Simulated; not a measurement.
# Relaxation around Ga on the Mg site in MgF₂

Ga on the Mg site in MgF₂, a crystal with space group P4₂/mnm: charge state +1, in a supercell of 72 atoms. The atoms were relaxed with PBEsol.

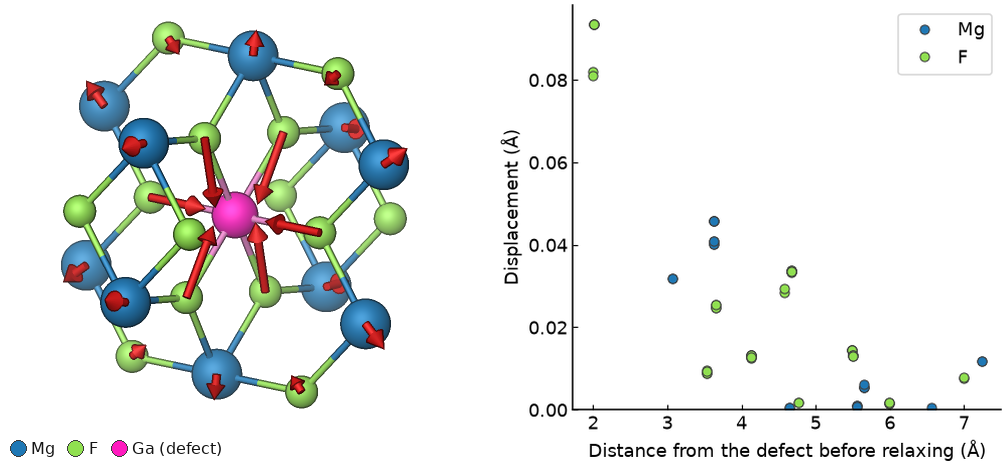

Left: the surroundings of the defect before relaxing, with arrows 16 times as long as the displacements. Right: how far each other atom moves.

The nearest neighbours of the Ga atom are six F. Their distance from it shrinks from 2.00 to 1.91 Å on average. The largest displacement of another atom is 0.09 Å; beyond 4.6 Å, half the shortest distance between a defect and its periodic image, no atom moves by more than 0.04 Å.

Cost of the run (relaxation of atoms, PBEsol, Mg23GaF48, 72 atoms, charge +1, k-mesh 1×1×1, cutoff 420 eV): 68 s of wall time on 4 threads of Arm Neoverse V1, shared host.
